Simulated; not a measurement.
# The band structure of InPd

InPd (space group Pm3̄m, No. 221), with a = 3.272 Å. These bands were computed with LDA (a plane-wave cutoff of 420 eV and 12 × 12 × 12 k-points). Zero is the Fermi level.

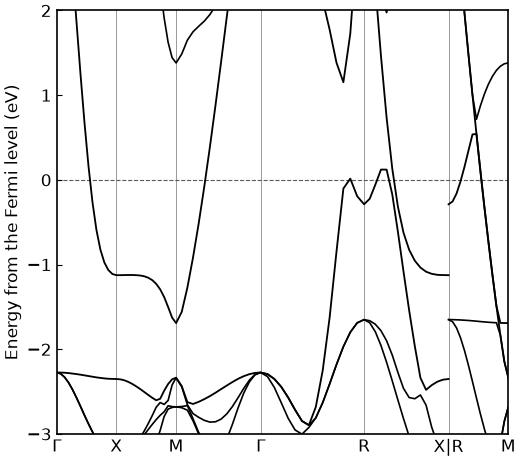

Two bands cross the Fermi level on these lines, so there is no gap. The lowest of them runs from −2.90 eV between Γ and R (about 47 % of the way from Γ) to 0.54 eV between R and M (about 47 % of the way from R). Another, higher up, runs from −1.69 eV at M to 4.14 eV at Γ. Spin–orbit coupling is left out; with In in the crystal it would split and shift some of these bands, gaps included.

Cost of the run (SCF, bands and DOS, LDA, InPd, 2 atoms, k-mesh 12×12×12, cutoff 420 eV, dense mesh 20×20×20): 2.7 s of wall time on 4 threads of AMD EPYC 9B14 (Zen 4), shared host.
